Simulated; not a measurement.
# Electron–phonon coupling of LaRhSi₃ on finer and finer meshes

LaRhSi₃, tetragonal, space group I4mm (No. 107), a = 4.239 Å and c = 9.793 Å. Computed with PBEsol. λ is the coupling constant of electrons and phonons, and the mesh of the coupling is the one on which the scattering of electrons was summed.

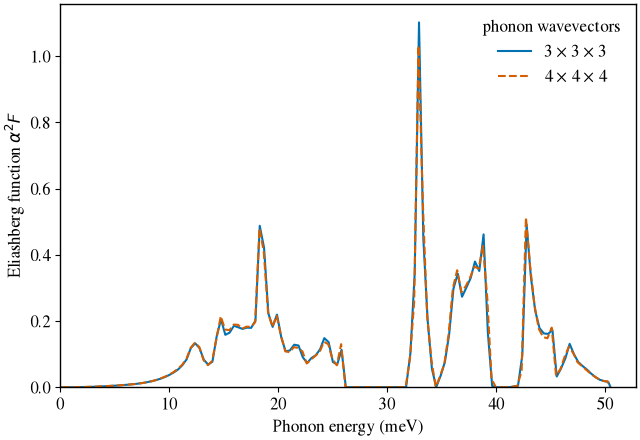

| phonon wavevectors | k-points | mesh of the coupling | λ | mean resistivity at 300 K (μΩ cm) |
| --- | --- | --- | --- | --- |
| 3 × 3 × 3 | 9 × 9 × 9 | 16 × 16 × 16 | 0.452 | 27.6 |
| 4 × 4 × 4 | 12 × 12 × 12 | 20 × 20 × 20 | 0.456 | 28.0 |

From the coarser to the finer set of meshes λ goes from 0.452 to 0.456, a change of 0.8 %. The meshes of electrons and phonons grow together, so the change belongs to both. Halving the mesh of the coupling within the last run changes λ by 4 %, so it is settled no better than that. How far the last value still is from that of endlessly fine meshes can't be read off these runs.

Wall times of the underlying runs (DFPT phonons and electron-phonon coupling, PBEsol, LaSi3Rh, 5 atoms, cutoff 420 eV), all on 1 × NVIDIA GB200 (shared by up to 2 runs) with 16 threads of Arm Neoverse V2, shared host:

| k-mesh | q-mesh | dense mesh | wall time |
| --- | --- | --- | --- |
| 9×9×9 | 3×3×3 | 16×16×16 | 1.8 min |
| 12×12×12 | 4×4×4 | 20×20×20 | 5.4 min |
